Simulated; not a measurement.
**BP: geometry relaxation (part 1 of 2)**

System: BP (F-43m, 2 atoms in the cell).
Method: DFT LDA, scalar-relativistic, plane waves, PAW, no spin polarisation.

The structure derives from an entry of the Crystallography Open Database. It belongs to a series of runs on one base structure; here: relaxed at 16 GPa. Figures and captions count atoms from 1; the log counts them from 0 in places.

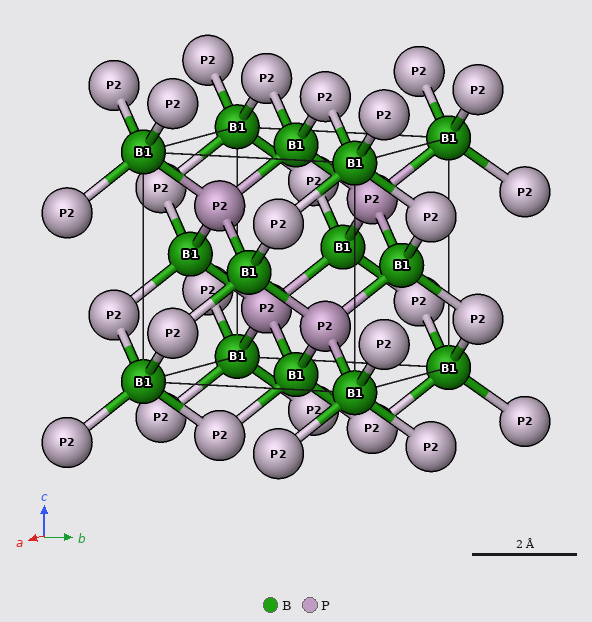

*The structure as given in the input (ball-and-stick view of the cell 4 times as large as that of the calculation, set on its symmetry axes, seen slightly off an axis; neighbours outside the cell are drawn fainter; atoms are numbered from 1 in the order of the input).*

## Input file
```yaml
crystal:
  lattice:
    - [0.0, 2.2452319364, 2.2452319364]
    - [2.2452319364, 0.0, 2.2452319364]
    - [2.2452319364, 2.2452319364, 0.0]
  atoms:
    - { symbol: B, position: [0.0, 0.0, 0.0] }
    - { symbol: P, position: [0.75, 0.75, 0.75] }
basis:
  ecutwfc: 420
kpoints:
  mp_grid: { grid: [10, 10, 10] }
hamiltonian:
  xc: lda
scf:
  occupations: { method: fixed }
output:
  forces: true
  stress: true
  eigenvalues: true
relax:
  adjacent_minimum: "off"
  f_tol: 0.001
  max_steps: 60
  cell: { stress_tol: 0.02, p_target: 16.0 }
```

Hardware: 1 thread of Intel Xeon (Sapphire Rapids), 32 GiB of memory available, shared host.

Command:
```bash
dft run input.yaml --threads 1 --pin off --max-ram 3072MiB --backend cpu --events-out ev --progress --plain --runs-dir out
```

## Log
```
Engine: dft, x86_64-unknown-linux-gnu
Pseudopotentials: kind: paw
Pseudopotential: B, paw, valence charge 3, recommended cutoff 420 eV (normal), B.paw
Pseudopotential: P, paw, valence charge 5, recommended cutoff 420 eV (normal), P.paw
Functional definition: SPW92
  exchange = slater_x
  correlation = pw_c
Crystal: 2 atoms, lattice volume = 22.637 Å³
Basis set: ecut = 420 eV, 459 PW (Γ)
Bands: 8, of which v1, the nominal top of the filled ones, is band 4 counted from 1 (3 counted from 0)
Symmetry: 24 space group operations
Space group: F-43m (ITA 216), of the structure as read, at distance tolerance 2.8e-5 Å
k-points: 47 of 1000 (time reversal used)
Non-local potential: B, projectors of the file, l = 0: 2, l = 1: 2, l = 2: 1
Non-local potential: P, projectors of the file, l = 0: 2, l = 1: 2, l = 2: 2
PAW form: soft (Blöchl's): semilocal exchange-correlation on the pseudo side does not see the compensation charge
PAW frozen core: B, regenerated for the run's functional, and the local potential with it (the file was generated under x = pbe(κ = 0.804, μ = 0.2195149727645171), c = pbe(β = 0.06672455060314922))
PAW frozen core: P, regenerated for the run's functional, and the local potential with it (the file was generated under x = pbe(κ = 0.804, μ = 0.2195149727645171), c = pbe(β = 0.06672455060314922))
PAW one-centre angular grid: B, 110 points (default); XC on 64 Gauss nodes
PAW one-centre angular grid: P, 110 points (default); XC on 64 Gauss nodes
Initial density: superposition of atomic densities (neutral atoms: chi_scale 0, normalization atom), corrected by the library's trained network
Initial wavefunctions: pseudopotential atomic-orbital guess
Functional: x = slater, c = lda
SCF iter   1: F=—  HF=-876.638808 eV  |F-HF|=—  |Δ(HF+E_count)|=         —  Δρ=5.40e-3  dr2=5.14e-3  ethr=1.77e-3  ⟨swp⟩=5.0  Hψ=2748  notcnv=0  defer=87
preconditioner: auto → none  [insulator: Δε(μ)=1.141 eV  Ē_g=12.936 eV  n_scr=0 (ndim 8)  ℏωp=22.1 eV  f_vac=0.000  ε∞_Penn≈3.9]
SCF iter   2: F=—  HF=-876.637889 eV  |F-HF|=—  |Δ(HF+E_count)|=   9.20e-4  Δρ=2.43e-3  dr2=8.35e-4  ethr=6.43e-5  ⟨swp⟩=2.5  Hψ=942  notcnv=0  defer=88
SCF iter   3: F=—  HF=-876.637696 eV  |F-HF|=—  |Δ(HF+E_count)|=   1.93e-4  Δρ=1.09e-3  dr2=1.25e-4  ethr=1.04e-5  ⟨swp⟩=3.0  Hψ=630  notcnv=0  defer=88
SCF iter   4: F=—  HF=-876.637681 eV  |F-HF|=—  |Δ(HF+E_count)|=   1.48e-5  Δρ=4.02e-4  dr2=1.91e-5  ethr=1.56e-6  ⟨swp⟩=1.0  Hψ=376  notcnv=0  defer=81
SCF iter   5: F=—  HF=-876.637677 eV  |F-HF|=—  |Δ(HF+E_count)|=   3.70e-6  Δρ=7.91e-5  dr2=1.02e-6  ethr=2.38e-7  ⟨swp⟩=1.1  Hψ=387  notcnv=0  defer=72
SCF iter   6: F=-876.637677 eV  HF=-876.637677 eV  |F-HF|=2.17e-8  |Δ(HF+E_count)|=   1.61e-7  Δρ=1.07e-5  dr2=3.04e-8  ethr=1.25e-9  ⟨swp⟩=7.6  Hψ=2628  notcnv=0
SCF 1 converged in 6 iterations: F = -876.637677 eV  dr2 = 3.04e-8
  greatest PAW one-centre occupation: 0.772 electrons in one spin orbital (limit 2), on the P atom at site 1 (counted from 0), in its partial waves of l = 0
relax step   1: F+E_penalty+E_count = -876.63767714 eV  Δ(F+E_penalty+E_count) = +0.000e0 eV  max|allowed force component| = 3.146e-16 eV/Å  Δτ_max = 0.0000 Å  P = +0.002 GPa  Ω = 22.637 Å³  (6 SCF iters, dr2 threshold 1.00e-7 eV, accepted)
Crystal: 2 atoms, lattice volume = 21.546 Å³
Basis set: ecut = 420 eV, 411 PW (Γ)
Initial density: handed on by an earlier stage of this run
Initial wavefunctions: those handed on with the density
iter 1 solved again at ethr=3.17e-4 eV; its pass at ethr=3.10e-3 eV (dr2=2.54e-2 eV) is discarded
SCF iter   1: F=—  HF=-876.617115 eV  |F-HF|=—  |Δ(HF+E_count)|=         —  Δρ=9.62e-3  dr2=2.54e-2  ethr=3.17e-4  ⟨swp⟩=1.4  Hψ=2993  notcnv=0  defer=75
preconditioner: auto → none  [insulator: Δε(μ)=1.178 eV  Ē_g=13.334 eV  n_scr=0 (ndim 8)  ℏωp=22.6 eV  f_vac=0.000  ε∞_Penn≈3.9]
SCF iter   2: F=—  HF=-876.607980 eV  |F-HF|=—  |Δ(HF+E_count)|=   9.14e-3  Δρ=2.12e-3  dr2=1.07e-3  ethr=3.17e-4  ⟨swp⟩=2.7  Hψ=643  notcnv=0  defer=87
SCF iter   3: F=—  HF=-876.607552 eV  |F-HF|=—  |Δ(HF+E_count)|=   4.27e-4  Δρ=6.90e-4  dr2=1.01e-4  ethr=1.34e-5  ⟨swp⟩=2.9  Hψ=662  notcnv=0  defer=88
SCF iter   4: F=—  HF=-876.607516 eV  |F-HF|=—  |Δ(HF+E_count)|=   3.65e-5  Δρ=1.32e-4  dr2=1.88e-6  ethr=1.27e-6  ⟨swp⟩=2.0  Hψ=564  notcnv=0  defer=73
SCF iter   5: F=-876.607516 eV  HF=-876.607516 eV  |F-HF|=1.83e-10  |Δ(HF+E_count)|=   2.49e-7  Δρ=3.98e-6  dr2=1.44e-9  ethr=2.50e-9  ⟨swp⟩=8.6  Hψ=2855  notcnv=0
SCF 2 converged in 5 iterations: F = -876.607516 eV  dr2 = 1.44e-9
  greatest PAW one-centre occupation: 0.774 electrons in one spin orbital (limit 2), on the P atom at site 1 (counted from 0), in its partial waves of l = 0
relax step   2: F+E_penalty+E_count = -876.60751575 eV  Δ(F+E_penalty+E_count) = +3.016e-2 eV  max|allowed force component| = 9.252e-17 eV/Å  Δτ_max = 0.0000 Å  P = +9.581 GPa  Ω = 21.546 Å³  energy of the carried Pulay correction = +1.220e-3 eV  (5 SCF iters, dr2 threshold 2.00e-7 eV, accepted)
Crystal: 2 atoms, lattice volume = 20.872 Å³
iter 1 solved again at ethr=1.38e-4 eV; its pass at ethr=3.10e-3 eV (dr2=1.10e-2 eV) is discarded
SCF iter   1: F=—  HF=-876.557645 eV  |F-HF|=—  |Δ(HF+E_count)|=         —  Δρ=6.52e-3  dr2=1.11e-2  ethr=1.38e-4  ⟨swp⟩=1.1  Hψ=2753  notcnv=0  defer=77
preconditioner: auto → none  [insulator: Δε(μ)=1.112 eV  Ē_g=13.576 eV  n_scr=0 (ndim 8)  ℏωp=23.0 eV  f_vac=0.000  ε∞_Penn≈3.9]
SCF iter   2: F=—  HF=-876.553607 eV  |F-HF|=—  |Δ(HF+E_count)|=   4.04e-3  Δρ=1.40e-3  dr2=4.40e-4  ethr=1.38e-4  ⟨swp⟩=2.8  Hψ=647  notcnv=0  defer=88
SCF iter   3: F=—  HF=-876.553428 eV  |F-HF|=—  |Δ(HF+E_count)|=   1.80e-4  Δρ=4.52e-4  dr2=4.03e-5  ethr=5.50e-6  ⟨swp⟩=2.9  Hψ=661  notcnv=0  defer=88
SCF iter   4: F=—  HF=-876.553413 eV  |F-HF|=—  |Δ(HF+E_count)|=   1.46e-5  Δρ=9.02e-5  dr2=8.27e-7  ethr=5.03e-7  ⟨swp⟩=2.0  Hψ=564  notcnv=0  defer=63
SCF iter   5: F=-876.553413 eV  HF=-876.553413 eV  |F-HF|=1.93e-11  |Δ(HF+E_count)|=   1.20e-7  Δρ=2.29e-6  dr2=4.02e-10  ethr=2.50e-9  ⟨swp⟩=8.3  Hψ=2705  notcnv=0
SCF 3 converged in 5 iterations: F = -876.553413 eV  dr2 = 4.02e-10
  greatest PAW one-centre occupation: 0.777 electrons in one spin orbital (limit 2), on the P atom at site 1 (counted from 0), in its partial waves of l = 0
relax step   3: F+E_penalty+E_count = -876.55341309 eV  Δ(F+E_penalty+E_count) = +5.410e-2 eV  max|allowed force component| = 7.488e-17 eV/Å  Δτ_max = 0.0000 Å  P = +16.688 GPa  Ω = 20.872 Å³  energy of the carried Pulay correction = +2.005e-3 eV  (5 SCF iters, dr2 threshold 2.00e-7 eV, accepted)
Crystal: 2 atoms, lattice volume = 20.936 Å³
iter 1 solved again at ethr=1.31e-6 eV; its pass at ethr=3.10e-3 eV (dr2=1.05e-4 eV) is discarded
SCF iter   1: F=—  HF=-876.559842 eV  |F-HF|=—  |Δ(HF+E_count)|=         —  Δρ=6.35e-4  dr2=1.06e-4  ethr=1.31e-6  ⟨swp⟩=1.1  Hψ=2635  notcnv=0  defer=30
preconditioner: auto → none  [insulator: Δε(μ)=1.052 eV  Ē_g=13.539 eV  n_scr=0 (ndim 8)  ℏωp=23.0 eV  f_vac=0.000  ε∞_Penn≈3.9]
SCF iter   2: F=—  HF=-876.559804 eV  |F-HF|=—  |Δ(HF+E_count)|=   3.84e-5  Δρ=1.37e-4  dr2=4.21e-6  ethr=1.31e-6  ⟨swp⟩=2.3  Hψ=549  notcnv=0  defer=61
SCF iter   3: F=—  HF=-876.559802 eV  |F-HF|=—  |Δ(HF+E_count)|=   1.71e-6  Δρ=4.41e-5  dr2=3.83e-7  ethr=2.50e-9  ⟨swp⟩=8.5  Hψ=2849  notcnv=0
SCF iter   4: F=-876.559802 eV  HF=-876.559802 eV  |F-HF|=1.35e-9  |Δ(HF+E_count)|=   1.38e-7  Δρ=8.82e-6  dr2=7.96e-9  ethr=2.50e-9  ⟨swp⟩=4.1  Hψ=1177  notcnv=0
SCF 4 converged in 4 iterations: F = -876.559802 eV  dr2 = 7.96e-9
  greatest PAW one-centre occupation: 0.776 electrons in one spin orbital (limit 2), on the P atom at site 1 (counted from 0), in its partial waves of l = 0
relax step   4: F+E_penalty+E_count = -876.55980215 eV  Δ(F+E_penalty+E_count) = -6.389e-3 eV  max|allowed force component| = 1.203e-16 eV/Å  Δτ_max = 0.0000 Å  P = +15.976 GPa  Ω = 20.936 Å³  energy of the carried Pulay correction = +1.930e-3 eV  (4 SCF iters, dr2 threshold 2.00e-7 eV, accepted)
Crystal: 2 atoms, lattice volume = 20.933 Å³
iter 1 solved again at ethr=1.58e-9 eV; its pass at ethr=3.10e-3 eV (dr2=1.27e-7 eV) is discarded
SCF iter   1: F=—  HF=-876.559587 eV  |F-HF|=—  |Δ(HF+E_count)|=         —  Δρ=2.32e-5  dr2=1.28e-7  ethr=1.58e-9  ⟨swp⟩=1.0  Hψ=2631  notcnv=0
preconditioner: auto → none  [insulator: Δε(μ)=1.058 eV  Ē_g=13.541 eV  n_scr=0 (ndim 8)  ℏωp=23.0 eV  f_vac=0.000  ε∞_Penn≈3.9]
SCF iter   2: F=—  HF=-876.559587 eV  |F-HF|=—  |Δ(HF+E_count)|=   4.77e-8  Δρ=5.19e-6  dr2=5.25e-9  ethr=1.58e-9  ⟨swp⟩=2.4  Hψ=551  notcnv=0
SCF iter   3: F=-876.559587 eV  HF=-876.559587 eV  |F-HF|=2.16e-10  |Δ(HF+E_count)|=   2.14e-9  Δρ=1.58e-6  dr2=3.97e-10  ethr=1.86e-11  ⟨swp⟩=4.4  Hψ=1437  notcnv=0
SCF 5 converged in 3 iterations: F = -876.559587 eV  dr2 = 3.97e-10
relax step   5: F+E_penalty+E_count = -876.55958740 eV  Δ(F+E_penalty+E_count) = +2.148e-4 eV  max|allowed force component| = 1.203e-16 eV/Å  Δτ_max = 0.0000 Å  P = +16.000 GPa  Ω = 20.933 Å³  energy of the carried Pulay correction = +1.932e-3 eV  (3 SCF iters, dr2 threshold 1.49e-9 eV, accepted)
Initial wavefunctions: pseudopotential atomic-orbital guess (no wavefunctions were taken with the density)
iter 1 solved again at ethr=1.43e-6 eV; its pass at ethr=3.10e-3 eV (dr2=1.14e-4 eV) is discarded
SCF iter   1: F=—  HF=-876.558190 eV  |F-HF|=—  |Δ(HF+E_count)|=         —  Δρ=1.60e-4  dr2=5.30e-7  ethr=1.43e-6  ⟨swp⟩=2.0  Hψ=3701  notcnv=0  defer=88
eigensolver tolerance schedule: the retry pair's looser diagonalisation over-reported the residual by 214.93 of it (diagonalisation noise at 0.11 of the residual, at the tolerance the schedule requests for it); recorded, not acted on — ethr = c·dr2/N_el stays at c = 1.0e-1
preconditioner: auto → none  [insulator: Δε(μ)=1.057 eV  Ē_g=13.540 eV  n_scr=0 (ndim 8)  ℏωp=23.0 eV  f_vac=0.000  ε∞_Penn≈3.9]
SCF iter   2: F=—  HF=-876.558190 eV  |F-HF|=—  |Δ(HF+E_count)|=   8.32e-7  Δρ=8.14e-5  dr2=1.40e-7  ethr=6.62e-9  ⟨swp⟩=2.4  Hψ=538  notcnv=0  defer=81
SCF iter   3: F=—  HF=-876.558191 eV  |F-HF|=—  |Δ(HF+E_count)|=   3.32e-7  Δρ=1.02e-5  dr2=2.16e-8  ethr=1.75e-9  ⟨swp⟩=2.0  Hψ=556  notcnv=0  defer=81
SCF iter   4: F=—  HF=-876.558191 eV  |F-HF|=—  |Δ(HF+E_count)|=   6.35e-9  Δρ=7.85e-7  dr2=7.67e-11  ethr=2.70e-10  ⟨swp⟩=2.6  Hψ=565  notcnv=0  defer=81
SCF iter   5: F=—  HF=-876.558191 eV  |F-HF|=—  |Δ(HF+E_count)|=  4.10e-11  Δρ=1.65e-7  dr2=5.76e-12  ethr=1.00e-12  ⟨swp⟩=2.0  Hψ=555  notcnv=0  defer=81
SCF iter   6: F=-876.558191 eV  HF=-876.558191 eV  |F-HF|=2.27e-13  |Δ(HF+E_count)|=  2.27e-12  Δρ=2.97e-8  dr2=1.39e-13  ethr=1.00e-12  ⟨swp⟩=10.0  Hψ=2376  notcnv=0
SCF 6 converged in 6 iterations: F = -876.558191 eV  dr2 = 1.39e-13
relax step   6: F+E_penalty+E_count = -876.55819066 eV  Δ(F+E_penalty+E_count) = +1.397e-3 eV  max|allowed force component| = 1.018e-16 eV/Å  Δτ_max = 0.0000 Å  P = +15.905 GPa  Ω = 20.933 Å³  stress off target by 9.51e-2 GPa  SCF on the basis re-selected at this cell (its energy is not comparable with the rows above)  (6 SCF iters)
basis re-selected at this cell: Δ(F+E_penalty+E_count) = +1.397e-3 eV, ΔP = -0.095 GPa vs the last step (what re-selecting the basis moved, of the pressure what is left beyond the Pulay correction that the steps carried, after the strain that the cell walked since its last selection, with what the two solves' SCF thresholds leave and, on support functions, any second-order correction that the steps lacked; it is no measure of the basis error at this ecutwfc). This SCF's stress stands 9.51e-2 GPa from its target on what of the cell is left free (relax.cell.stress_tol is 2.00e-2 GPa) and its largest allowed force component is 1.02e-16 eV/Å (relax.f_tol is 1.00e-3 eV/Å): not within both, so this SCF does not close the relaxation
Crystal: 2 atoms, lattice volume = 20.925 Å³
iter 1 solved again at ethr=2.37e-8 eV; its pass at ethr=3.10e-3 eV (dr2=1.89e-6 eV) is discarded
```

Time and hardware: the LDA cell relaxation behind this (2 atoms in its input) took 9.2 s of wall time on one thread of Intel Xeon Platinum 8488C (Sapphire Rapids). The machine was shared, and the program was a development build.
